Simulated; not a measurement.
W: single-point calculation

W (slab, 12 atoms in the cell), computed with DFT LDA, scalar-relativistic, plane waves, PAW, PAW set soft_1, no spin polarisation.

The structure derives from an entry of the Crystallography Open Database.

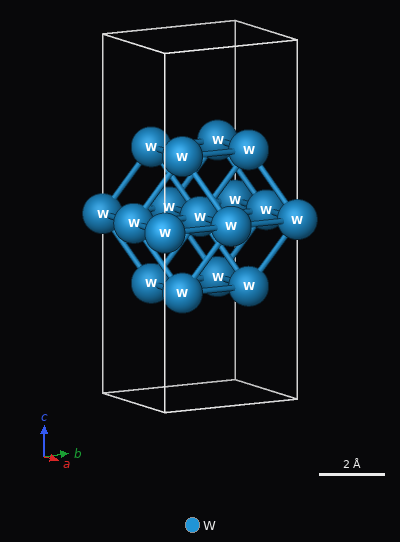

The structure as given in the input (ball-and-stick view of the cell of the calculation, with the vacuum cut short, seen slightly off an axis). An atom can appear more than once, as a periodic image.

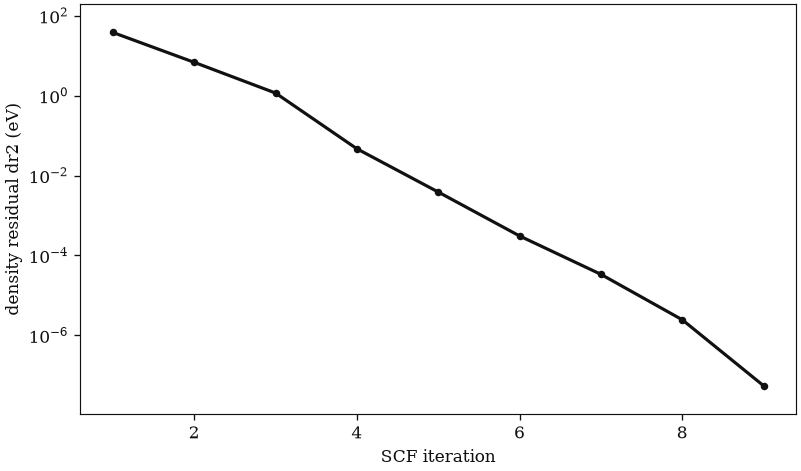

Convergence of the self-consistent field: density residual dr2 against the SCF iteration. The residual falls at every step.

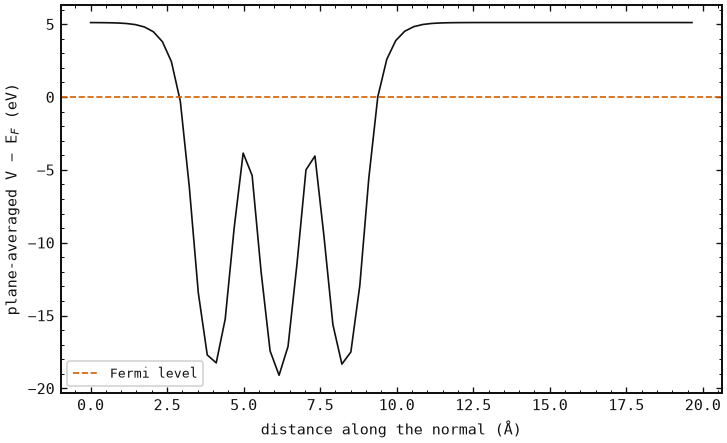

Plane average of the electrostatic potential energy of an electron across the cell, from the Fermi level. The vacuum level lies 5.12 eV above the Fermi level.

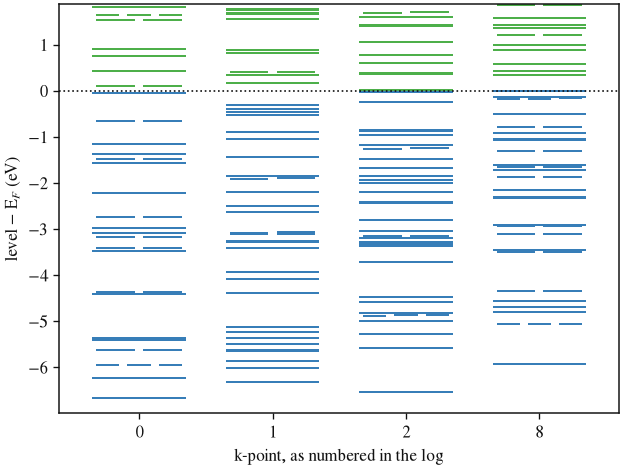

Kohn–Sham levels near the Fermi level (dotted) at the few k-points that the log prints; levels within 0.02 eV of each other stand side by side. The system is metallic on the full mesh.

The input and output of the run follow.

The input
```yaml
crystal:
  lattice:
    - [5.4319816376, 0.0, 0.0]
    - [-1.8106605459, 5.1213214017, 0.0]
    - [0.0, 0.0, 19.7903917603]
  atoms:
    - { symbol: W, position: [0.25, 0.25, 0.2021182829] }
    - { symbol: W, position: [0.25, 0.75, 0.2021182829] }
    - { symbol: W, position: [0.75, 0.25, 0.2021182829] }
    - { symbol: W, position: [0.75, 0.75, 0.2021182829] }
    - { symbol: W, position: [0.0, 0.0, 0.3105119034] }
    - { symbol: W, position: [0.0, 0.5, 0.3105119034] }
    - { symbol: W, position: [0.5, 0.0, 0.3105119034] }
    - { symbol: W, position: [0.5, 0.5, 0.3105119034] }
    - { symbol: W, position: [0.25, 0.25, 0.4189099367] }
    - { symbol: W, position: [0.25, 0.75, 0.4189099367] }
    - { symbol: W, position: [0.75, 0.25, 0.4189099367] }
    - { symbol: W, position: [0.75, 0.75, 0.4189099367] }
basis:
  ecutwfc: 420
kpoints:
  mp_grid: { grid: [5, 5, 1] }
hamiltonian:
  xc: lda
  pseudopotentials: { kind: paw, paw: { folder: soft_1 } }
scf:
  occupations: { method: gaussian, width: 0.1 }
output:
  forces: true
  eigenvalues: true
efield:
  axis: 3
  dipole_correction: true
  ramp_width: 0.04
```

Launched with:
```bash
dft run input.yaml --threads 4 --pin off --max-ram 12288MiB --backend cpu --events-out ev --progress --plain --runs-dir out
```

Output
```
Warning: [file] the record states the generating functional pbe (its physics header spells it `PBE`), which answers neither for hamiltonian.xc's functional nor for the lda family's — results may be inconsistent (PPs are generated against a specific XC)
Engine: dft, aarch64-unknown-linux-gnu
Pseudopotentials: kind: paw
Pseudopotential: W, paw, valence charge 14, recommended cutoff 420 eV (normal), [file]
Functional definition: SPW92
  exchange = slater_x
  correlation = pw_c
Crystal: 12 atoms, lattice volume = 550.547 Å³
Basis set: ecut = 420 eV, 10715 PW (Γ)
Bands: 101, of which v1, the nominal top of the filled ones, is band 84 counted from 1 (83 counted from 0)
Symmetry: 16 space group operations
k-points: 9 of 25
Non-local potential: W, projectors of the file, l = 0: 3, l = 1: 2, l = 2: 2, l = 3: 1
PAW form: soft (Blöchl's): semilocal exchange-correlation on the pseudo side does not see the compensation charge
PAW frozen core: W, regenerated for the run's functional, and the local potential with it (the file was generated under x = pbe(κ = 0.804, μ = 0.2195149727645171), c = pbe(β = 0.06672455060314922))
PAW one-centre angular grid: W, 590 points (default); XC on 64 Gauss nodes
Initial density: superposition of atomic densities (neutral atoms: chi_scale 0, normalization atom)
Initial wavefunctions: pseudopotential atomic-orbital guess
Functional: x = slater, c = lda
SCF iter   1: F=—  HF=-121561.731974 eV  |F-HF|=—  |Δ(HF+E_count)|=         —  Δρ=4.09e-2  dr2=3.81e1  ethr=3.10e-3  p=-0.000 e·Å  D=-6.20e-8 V/Å  ΔV_dip=0.00 eV  dr2_dipole=2.39e-7  V_vac-E_F(+/−)=7.52/7.52 eV  ⟨swp⟩=9.4  Hψ=4852  notcnv=0
efield: sawtooth ramp at fractional position 0.7905 (placed from the atoms, in the widest stretch of the axis that holds none; the zero of the levels goes with the place), width 0.0400; the density the first Hamiltonian is built on has a dipole p = -0.000 e·Å; the dipole correction subtracts the counter field D = -6.20e-8 V/Å, which shifts the + side's vacuum level by +0.00 eV against the − side's; the planar-averaged density in the ramp window peaks in size at 1.9e-7 e/Å³
preconditioner: auto → LDOS  [metal: Δε(μ)=0.045 eV  Ē_g=4.938 eV  σ=0.100 eV  W_gap=0.25  n_scr=94 (ndim 8)  ℏωp=13.4 eV  f_vac=0.564  D(μ)=13.55/eV (n_scr^D=84)  β→1.0]
SCF iter   2: F=—  HF=-121556.911130 eV  |F-HF|=—  |Δ(HF+E_count)|=    4.82e0  Δρ=2.57e-2  dr2=6.81e0  ethr=3.10e-3  p=-0.003 e·Å  D=-9.46e-4 V/Å  ΔV_dip=0.02 eV  dr2_dipole=6.74e-4  V_vac-E_F(+/−)=5.27/5.25 eV  ⟨swp⟩=4.1  Hψ=2204  notcnv=0  defer=69
SCF iter   3: F=—  HF=-121555.351894 eV  |F-HF|=—  |Δ(HF+E_count)|=    1.56e0  Δρ=6.35e-3  dr2=1.16e0  ethr=3.10e-3  p=0.001 e·Å  D=1.89e-4 V/Å  ΔV_dip=-0.00 eV  dr2_dipole=5.08e-5  V_vac-E_F(+/−)=5.67/5.67 eV  ⟨swp⟩=3.1  Hψ=1881  notcnv=0  defer=57
SCF iter   4: F=—  HF=-121555.183398 eV  |F-HF|=—  |Δ(HF+E_count)|=   1.68e-1  Δρ=1.78e-3  dr2=4.67e-2  ethr=6.89e-4  p=-0.001 e·Å  D=-2.13e-4 V/Å  ΔV_dip=0.00 eV  dr2_dipole=7.18e-5  V_vac-E_F(+/−)=5.31/5.30 eV  ⟨swp⟩=3.1  Hψ=1465  notcnv=0  defer=57
SCF iter   5: F=—  HF=-121555.172551 eV  |F-HF|=—  |Δ(HF+E_count)|=   1.08e-2  Δρ=5.29e-4  dr2=3.86e-3  ethr=2.78e-5  p=0.000 e·Å  D=9.25e-5 V/Å  ΔV_dip=-0.00 eV  dr2_dipole=1.25e-6  V_vac-E_F(+/−)=5.18/5.18 eV  ⟨swp⟩=3.1  Hψ=1451  notcnv=0  defer=57
SCF iter   6: F=—  HF=-121555.172669 eV  |F-HF|=—  |Δ(HF+E_count)|=   1.18e-4  Δρ=1.61e-4  dr2=3.07e-4  ethr=2.29e-6  p=-0.000 e·Å  D=-1.08e-4 V/Å  ΔV_dip=0.00 eV  dr2_dipole=9.59e-7  V_vac-E_F(+/−)=5.13/5.13 eV  ⟨swp⟩=3.0  Hψ=1441  notcnv=0  defer=57
SCF iter   7: F=—  HF=-121555.172649 eV  |F-HF|=—  |Δ(HF+E_count)|=   1.94e-5  Δρ=5.84e-5  dr2=3.36e-5  ethr=1.83e-7  p=0.000 e·Å  D=3.50e-5 V/Å  ΔV_dip=-0.00 eV  dr2_dipole=3.26e-7  V_vac-E_F(+/−)=5.12/5.12 eV  ⟨swp⟩=2.8  Hψ=1519  notcnv=0  defer=57
SCF iter   8: F=—  HF=-121555.172881 eV  |F-HF|=—  |Δ(HF+E_count)|=   2.31e-4  Δρ=2.00e-5  dr2=2.45e-6  ethr=2.00e-8  p=-0.000 e·Å  D=-5.05e-6 V/Å  ΔV_dip=0.00 eV  dr2_dipole=6.24e-9  V_vac-E_F(+/−)=5.12/5.12 eV  ⟨swp⟩=3.0  Hψ=1407  notcnv=0  defer=57
SCF iter   9: F=-121555.172883 eV  HF=-121555.172883 eV  |F-HF|=1.78e-7  |Δ(HF+E_count)|=   2.54e-6  Δρ=3.60e-6  dr2=5.46e-8  ethr=5.95e-11  p=-0.000 e·Å  D=-4.74e-6 V/Å  ΔV_dip=0.00 eV  dr2_dipole=1.43e-10  V_vac-E_F(+/−)=5.12/5.12 eV  ⟨swp⟩=15.8  Hψ=5638  notcnv=0
SCF 1 converged in 9 iterations: F = -121555.172883 eV  dr2 = 5.46e-8
  greatest PAW one-centre occupation: 0.999 electrons in one spin orbital (limit 2), on the W atom at site 7 (counted from 0), in its partial waves of l = 0
SCF converged after 9 iterations
Free energy (F): -121555.172883 eV
Harris-Foulkes:  -121555.172883 eV  (|F-HF|=1.78e-7)
Internal energy: -121555.101099 eV  (E = F + TS)
E sigma→0 (E₀):  -121555.136991 eV
Entropy (-TS):   -0.071785 eV (-5.982 meV/atom)
Fermi energy:    4.321497 eV
Dipole field:    D = -0.000014 V/Å  (p = -0.000044 e·Å, saw-weighted, corrected)
Work function:   Φ+ = 5.1168 eV   Φ− = 5.1166 eV
Levels:          The Fermi level and band energies are counted from a zero that moves with the ramp; work functions are not
--- Per-component energies (eV) ---
  E_band       = -4004.589477
  E_kinetic    = 5065.685464
  E_local      = -148230.037856  (includes V_loc(G=0)·N_el)
  E_nonlocal   = -229.672449
  E_hartree    = 72084.410948
  E_xc         = -3181.017245
  E_vxc        = -2765.675961  (∫ρ·V_xc dr)
  E_paw        = -99896.473128  (= ΣΔE_a)
  E_vpaw       = -2013.708501  (= ΣTr[D̂ρ^β])
  E_aug_tail   = 0.001766  (compensation charges beyond the density's cutoff)
  E_efield     = 0.000000  (sawtooth field / dipole correction)
  E_vefield    = -0.000000  (∫n·V_field dr)
  E_ewald      = 52828.602408
  E_core_change = 3.398993  (= ΣΔE_core)
  E_smearing   = -0.071785  (= −TS)
  E_closure    = -0.000000  (closes the sum)
  Σ components = -121555.172883   (vs F -121555.172883, Δ=0.00e0)
--- Forces (eV/Å), atoms counted from 1 ---
  atom   1  W      0.00000000     0.00000000     0.01616044
  atom   2  W     -0.00000000    -0.00000000     0.01616044
  atom   3  W      0.00000000     0.00000000     0.01616044
  atom   4  W      0.00000000     0.00000000     0.01616044
  atom   5  W      0.00000000     0.00000000     0.00063742
  atom   6  W      0.00000000    -0.00000000     0.00063742
  atom   7  W      0.00000000     0.00000000     0.00063742
  atom   8  W      0.00000000    -0.00000000     0.00063742
  atom   9  W      0.00000000     0.00000000    -0.01692379
  atom  10  W      0.00000000     0.00000000    -0.01692379
  atom  11  W      0.00000000    -0.00000000    -0.01692379
  atom  12  W      0.00000000     0.00000000    -0.01692379
  max |Σ_I F_I| component: 5.04e-4 eV/Å
--- Band table (eV; the first three rows and the last of 9) ---
  k-point 0: bands = ["-69.7298", "-69.6293", "-69.6293", "-69.5861", "-69.5164", "-69.4929", "-69.4410", "-69.4410", "-69.4410", "-69.4410", "-69.3856", "-69.3718", "-34.6846", "-34.6846", "-34.6474", "-34.5210", "-34.4334", "-34.4334", "-34.2089", "-34.1872", "-34.1575", "-34.1575", "-34.1331", "-34.1251", "-33.9022", "-33.7740", "-33.7740", "-33.7361", "-33.7361", "-33.7275", "-33.6896", "-33.6642", "-33.6346", "-33.6346", "-33.5975", "-33.3521", "-33.3378", "-33.3378", "-33.3376", "-33.3026", "-33.2368", "-33.1594", "-33.1594", "-33.1302", "-33.0857", "-33.0857", "-33.0196", "-33.0195", "-4.5590", "-2.3498", "-1.9142", "-1.6319", "-1.6319", "-1.6205", "-1.2929", "-1.2929", "-1.0956", "-1.0478", "-0.0859", "-0.0364", "-0.0364", "0.8354", "0.9085", "0.9085", "1.1433", "1.1433", "1.2258", "1.3379", "1.5806", "1.5806", "2.1049", "2.7596", "2.8470", "2.8470", "2.9447", "3.1629", "3.6632", "3.6744", "4.2760", "4.4175", "4.4175", "4.7433", "5.0736", "5.2203", "5.8485", "5.8485", "5.9535", "5.9594", "5.9594", "6.1272", "6.4120", "6.4635", "6.5915", "6.5915", "6.6372", "6.6448", "6.6448", "6.8774", "6.8900", "6.9376", "6.9376"]
  k-point 1: bands = ["-69.7205", "-69.6392", "-69.6252", "-69.5903", "-69.5092", "-69.4878", "-69.4482", "-69.4457", "-69.4357", "-69.4344", "-69.3909", "-69.3783", "-34.6530", "-34.5999", "-34.5912", "-34.4908", "-34.4050", "-34.3868", "-34.2134", "-34.1897", "-34.1455", "-34.1137", "-34.0684", "-34.0657", "-33.9600", "-33.8417", "-33.8134", "-33.7734", "-33.7247", "-33.7213", "-33.7038", "-33.6489", "-33.6015", "-33.5682", "-33.5403", "-33.4232", "-33.4057", "-33.3886", "-33.3550", "-33.3100", "-33.2376", "-33.2182", "-33.1973", "-33.1557", "-33.1499", "-33.0867", "-33.0663", "-33.0605", "-4.2007", "-2.0065", "-1.6972", "-1.5454", "-1.3216", "-1.2948", "-1.1661", "-1.0382", "-0.9215", "-0.7975", "-0.0753", "0.2433", "0.3955", "0.9091", "1.0390", "1.0682", "1.2131", "1.2223", "1.2387", "1.2490", "1.6858", "1.8177", "2.1323", "2.4122", "2.4255", "2.4700", "2.8743", "3.2651", "3.4339", "3.7866", "3.8655", "3.9242", "4.0100", "4.4800", "4.6617", "4.7193", "4.7349", "5.1387", "5.1957", "5.8710", "5.9796", "6.0109", "6.0678", "6.0998", "6.3752", "6.4515", "6.4837", "6.5656", "6.7222", "6.7566", "6.8257", "6.9404", "7.1214"]
  k-point 2: bands = ["-69.6959", "-69.6649", "-69.6146", "-69.6012", "-69.4904", "-69.4744", "-69.4671", "-69.4583", "-69.4219", "-69.4170", "-69.4048", "-69.3956", "-34.5734", "-34.5162", "-34.4140", "-34.3816", "-34.3481", "-34.3311", "-34.2436", "-34.2245", "-34.1480", "-34.1309", "-33.9915", "-33.9490", "-33.8858", "-33.8694", "-33.8270", "-33.8146", "-33.6862", "-33.6730", "-33.6720", "-33.6570", "-33.6156", "-33.5894", "-33.5348", "-33.5128", "-33.5063", "-33.4069", "-33.4042", "-33.3903", "-33.3713", "-33.3250", "-33.2886", "-33.2812", "-33.1275", "-33.1002", "-33.0993", "-33.0921", "-3.2692", "-2.2211", "-1.2669", "-0.9645", "-0.6754", "-0.5567", "-0.5440", "-0.5387", "-0.4999", "-0.2693", "-0.1510", "0.6014", "0.9548", "0.9994", "1.0305", "1.1220", "1.1665", "1.1717", "1.2887", "1.5242", "1.8798", "1.9163", "2.1333", "2.3107", "2.3891", "2.4666", "2.6475", "2.8427", "3.0585", "3.0751", "3.1455", "3.3682", "3.4392", "3.4700", "4.0837", "4.3013", "4.3339", "4.6907", "4.7120", "4.9323", "5.0994", "5.3675", "5.7318", "5.7518", "5.9104", "6.0139", "6.0208", "6.3871", "6.3912", "6.4671", "6.5306", "6.5593", "6.6616"]
  k-point 8: bands = ["-69.6803", "-69.6359", "-69.6297", "-69.6297", "-69.4714", "-69.4515", "-69.4410", "-69.4410", "-69.4406", "-69.4406", "-69.4310", "-69.4140", "-34.4274", "-34.4274", "-34.3971", "-34.2850", "-34.2616", "-34.2616", "-34.2332", "-34.0119", "-33.9557", "-33.9557", "-33.9301", "-33.8504", "-33.8128", "-33.8128", "-33.8110", "-33.7893", "-33.7757", "-33.7757", "-33.7236", "-33.7049", "-33.6114", "-33.6114", "-33.5628", "-33.4939", "-33.4939", "-33.4766", "-33.4424", "-33.4424", "-33.4405", "-33.4366", "-33.4113", "-33.3072", "-33.3072", "-33.3042", "-33.2962", "-33.2904", "-2.8174", "-1.6013", "-0.7414", "-0.7351", "-0.7351", "-0.4729", "-0.3610", "-0.2412", "-0.0268", "-0.0268", "0.8250", "0.8250", "0.8754", "1.2236", "1.2236", "1.3765", "1.3765", "1.4188", "1.9839", "2.0086", "2.1599", "2.4593", "2.4593", "2.5990", "2.6742", "2.6742", "2.7108", "3.0204", "3.0204", "3.2568", "3.2789", "3.4032", "3.5279", "3.5279", "3.8057", "4.1469", "4.1469", "4.1579", "4.1907", "4.3247", "4.6507", "4.7453", "4.8913", "5.2034", "5.3121", "5.5286", "5.5286", "5.6870", "5.7474", "5.8912", "6.1684", "6.1684", "6.2485"]
```

Results in brief

| quantity | value |
| --- | --- |
| outcome | converged |
| electrons treated | 168 |
| free energy | −121555.1729 eV |
| work function, top face | 5.12 eV |
| work function, bottom face | 5.12 eV |
| Fermi energy | 4.321 eV |
| gap on the k-point mesh | none (metallic) |
| work function (upper face) | 5.12 eV |
| largest force (length of the vector) | 0.017 eV/Å |
| hardware | 4 threads of Arm Neoverse N1, 98 GiB of memory available, shared host |
| wall time | 24 s (CPU time 91 s) |
| peak memory | 1.3 GiB |

Remarks

Warnings of the run: the PAW datasets were made with another functional. Spin–orbit coupling is left out, which matters for W.
